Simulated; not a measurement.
# BaTiO3 (P4mm): scan of the Hubbard U

A script is to give a scan of the Hubbard U; the system is BaTiO3 (P4mm).

The COD entry's cell or inner coordinates are ideal or old and differ from later refinements, so a difference from it is no clean test against experiment.

Program: an electronic-structure code, driven from Python. Level of theory: DFT PBEsol+U, plane waves, PAW. These are calculated values, not measurements.

### Step 1. Starting point

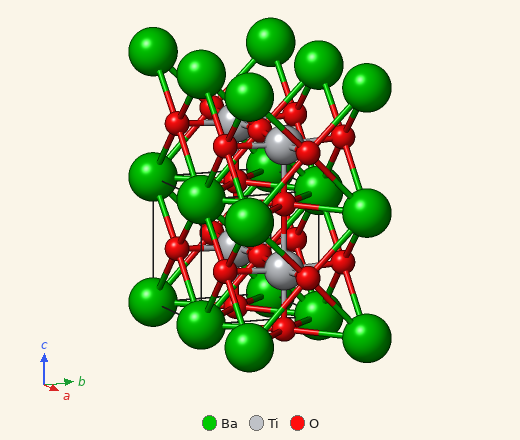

The starting structure, viewed slightly off an axis; barium green, titanium light grey, oxygen red. 2×1×2 cells are drawn. Atoms on cell faces are repeated.

The script reads batio3.cif:

```cif
data_BaTiO3
_cell_length_a 3.999800
_cell_length_b 3.999800
_cell_length_c 4.018000
_cell_angle_alpha 90.00000
_cell_angle_beta 90.00000
_cell_angle_gamma 90.00000
_symmetry_space_group_name_H-M 'P 1'
_symmetry_Int_Tables_number 1
loop_
_symmetry_equiv_pos_as_xyz
'x, y, z'
loop_
_atom_site_label
_atom_site_type_symbol
_atom_site_fract_x
_atom_site_fract_y
_atom_site_fract_z
Ba1 Ba    0.000000    0.000000    0.000000
Ti2 Ti    0.500000    0.500000    0.490000
O3 O    0.500000    0.500000    0.019000
O4 O    0.500000    0.000000    0.517000
O5 O    0.000000    0.500000    0.517000
```

### Step 2. The code

The input, plus_u_batio3.py:

```python
import dft
from ase.io import read
import numpy as np


def count_gap(report):
    # lowest empty less highest filled band, counting bands; zero where they overlap
    return max(report.get("gap_by_band_count_ev") or 0.0, 0.0)

atoms = read("batio3.cif")
batio3 = dft.Crystal.from_ase(atoms)

calc = (
    batio3.calculation()
    .functional("pbesol")
    .kpoints(4)
    .occupations(dft.OccupationsMethod.COLD, width=0.05)
    .band_table()
)
rows = []
for u in [0.0, 1.5, 3.0, 4.5, 6.0]:
    rep = calc.hubbard("Ti", "d", u_eff=u).run(threads=1, pin="off").report
    shell = rep["hubbard"]["n_scf"]
    rows.append((u, count_gap(rep), sum(shell) / len(shell), rep["n_iterations"]))
print("      U_eff eV  gap by band count eV  Ti d occupation (projector)      iterations")
for row in rows:
    print(f"{str(row[0]):>14s}  {row[1]:20.3f}  {row[2]:27.4f}  {row[3]:14d}")
print("eigenvalues of the first occupation matrix at the last U, by spin:")
for channel in rep["hubbard"]["n_eig"][0]:
    print("  ", " ".join(f"{n:.3f}" for n in channel))
```

### Step 3. The calls as engine input

The package turns the script's settings into the engine's input (first run):

```yaml
crystal:
  lattice:
    - [3.9998, 0.0, 0.0]
    - [0.0, 3.9998, 0.0]
    - [0.0, 0.0, 4.018]
  atoms:
    - { symbol: Ba, position: [0.0, 0.0, 0.0] }
    - { symbol: Ti, position: [0.5, 0.5, 0.49] }
    - { symbol: O, position: [0.5, 0.5, 0.019] }
    - { symbol: O, position: [0.5, 0.0, 0.517] }
    - { symbol: O, position: [0.0, 0.5, 0.517] }
kpoints:
  mp_grid:
    grid: [4, 4, 4]
hamiltonian:
  xc: pbesol
  hubbard:
    - { species: Ti, l: d, u_eff: 0.0 }
scf:
  occupations:
    method: cold
    width: 0.05
output:
  eigenvalues: true
```

### Step 4. The run

Run with:

```console
python plus_u_batio3.py
```

Log:

```text
DeckWarning: basis.ecutwfc = 420 eV, auto-derived from the records' recommended cutoffs: set by Ba (normal level)
      U_eff eV  gap by band count eV  Ti d occupation (projector)      iterations
           0.0                 1.783                       2.3808               9
           1.5                 1.938                       2.3176               9
           3.0                 2.112                       2.2514               9
           4.5                 2.309                       2.1822               9
           6.0                 2.533                       2.1103               9
eigenvalues of the first occupation matrix at the last U, by spin:
   0.157 0.164 0.164 0.283 0.287
```

(Warnings from the package without file and line.)

It took 23 s on 1 thread of Arm Neoverse V1, shared host; peak memory 0.45 GiB.

### Step 5. What changed from run to run

The engine's inputs for some of the other runs:

Run 3, against run 1:

```diff
@@ -18 +18 @@
-    - { species: Ti, l: d, u_eff: 0.0 }
+    - { species: Ti, l: d, u_eff: 3.0 }
```

Run 4, against run 1:

```diff
@@ -18 +18 @@
-    - { species: Ti, l: d, u_eff: 0.0 }
+    - { species: Ti, l: d, u_eff: 4.5 }
```

Run 5, against run 1:

```diff
@@ -18 +18 @@
-    - { species: Ti, l: d, u_eff: 0.0 }
+    - { species: Ti, l: d, u_eff: 6.0 }
```

### Step 6. What each run gave

From the records of these 5 runs:

```
run  U (eV)  energy (eV/atom)  gap on the mesh (eV)  SCF cycles  CPU time (s)
  1     0.0        -2005.4889                  1.78           9           4.6
  2     1.5        -2005.2220                  1.94           9           3.9
  3     3.0        -2004.9609                  2.11           9           4.4
  4     4.5        -2004.7062                  2.31           9           3.9
  5     6.0        -2004.4583                  2.53           9             4
```

Totals under unlike functionals or potentials can't be compared directly.

### Step 7. What came out

| quantity | value |
| --- | --- |
| runs compared | 5 |
| gap on the mesh | 1.78 (U = 0.0) to 2.53 eV (U = 6.0) |

**Reading.** From U = 0 to 6 eV the gap on the mesh goes from 1.78 eV to 2.53 eV. No spin polarisation was allowed. Of the deposited cell: the entry's cell lengths or inner coordinates differ somewhat from later room-temperature determinations. In a crystal with a gap the Fermi level's place inside it depends on smearing and mesh. Levels are Kohn-Sham eigenvalues on this mesh, without spin-orbit coupling. Shell occupations and the effect of U depend on the projectors; a run with no .spin step is spin-unpolarised, and each U may end in a state that isn't the lowest.
